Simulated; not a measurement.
# V_Li in LiTaO₃: formation energy and charge states

A Li vacancy (V_Li) in LiTaO₃ (R3c), in a supercell of 80 atoms. The total energies were computed with PBEsol. Formation energies are given with chemical potentials of the pure elements. For Li this is the Li-rich limit, where the defect costs the most; other conditions shift all charge states alike. Each straight piece belongs to one charge state, whose charge is the slope; dots mark the transition levels.

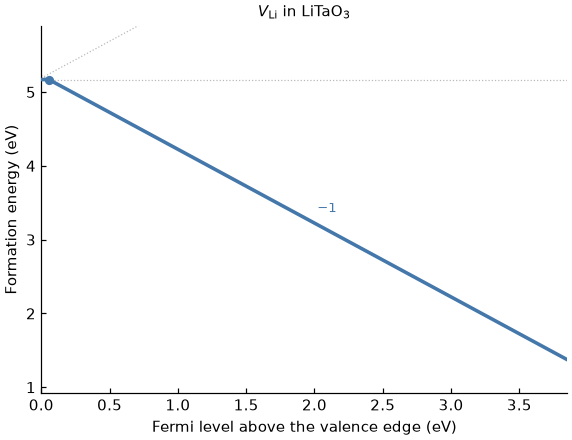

## Questions

1. Which charge state is the lowest with the Fermi level 1.5 eV above the valence edge, and what does the defect cost there?
2. Where is the level ε(0/−1)?
3. Does it act as a donor or an acceptor when the Fermi level is in the middle of the gap?

## Answers

1. −1, at 3.72 eV.
2. 0.05 eV above the valence edge, which is 3.80 eV below the conduction edge.
3. As an acceptor: it is negatively charged.

Levels within about 0.2 eV of a band edge can't be told from shallow ones in a cell of 80 atoms. Charge states from +1 to −1 were run. Charged states carry corrections for the periodic images and the potential's zero, of up to 0.15 eV. The gap of 3.85 eV is that of PBEsol, which is as a rule too small; with a hybrid functional levels can move by an eV or more too.

Measured cost of this study's runs, whether or not they are used above, all on 4 threads of Arm Neoverse V1, shared host:

| run | level | formula | atoms | charge | k-mesh | cutoff | runs | wall time |
| --- | --- | --- | --- | --- | --- | --- | --- | --- |
| relaxation of atoms | PBEsol | Li15Ta16O48 | 79 | -1 | 1×1×1 | 420 eV | 1 | 1.7 min |
| relaxation of atoms | PBEsol, spin-polarised | Li15Ta16O48 | 79 | 0 | 1×1×1 | 420 eV | 1 | 6 min |
| relaxation of atoms | PBEsol | Li15Ta16O48 | 79 | +1 | 1×1×1 | 420 eV | 1 | 2.3 min |
| relaxation of atoms | PBEsol, spin-polarised | Li15Ta16O48 | 79 | +1 | 1×1×1 | 420 eV | 1 | 7 min |
| relaxation of atoms | PBEsol | LiTaO3 | 80 | 0 | 1×1×1 | 420 eV | 1 | 75 s |
| SCF and bands | PBEsol | LiTaO3 | 10 | 0 | 7×7×7 | 420 eV | 2 | 23 s each |
| SCF, from a saved state | PBEsol | Li15Ta16O48 | 79 | -1 | 2×2×2 | 420 eV | 1 | 1.7 min |
| SCF, from a saved state | PBEsol, spin-polarised | Li15Ta16O48 | 79 | 0 | 2×2×2 | 420 eV | 3 | 5.2 to 5.4 min each |
| SCF and fields at the nuclei, from a saved state | PBEsol, spin-polarised | Li15Ta16O48 | 79 | 0 | 2×2×2 | 420 eV | 1 | 5.3 min |
| SCF, from a saved state | PBEsol | Li15Ta16O48 | 79 | +1 | 2×2×2 | 420 eV | 1 | 2.5 min |
| SCF and fields at the nuclei, from a saved state | PBEsol, spin-polarised | Li15Ta16O48 | 79 | +1 | 2×2×2 | 420 eV | 1 | 4.7 min |
| SCF | PBEsol | LiTaO3 | 80 | 0 | 2×2×2 | 420 eV | 1 | 59 s |
| place-levels (post-processing) | PBEsol | Li15Ta16O48 | 79 | 0 | – | – | 1 | 0.55 s |

Each time is that of one step. Some steps read the files of earlier runs, which need not all be listed here.
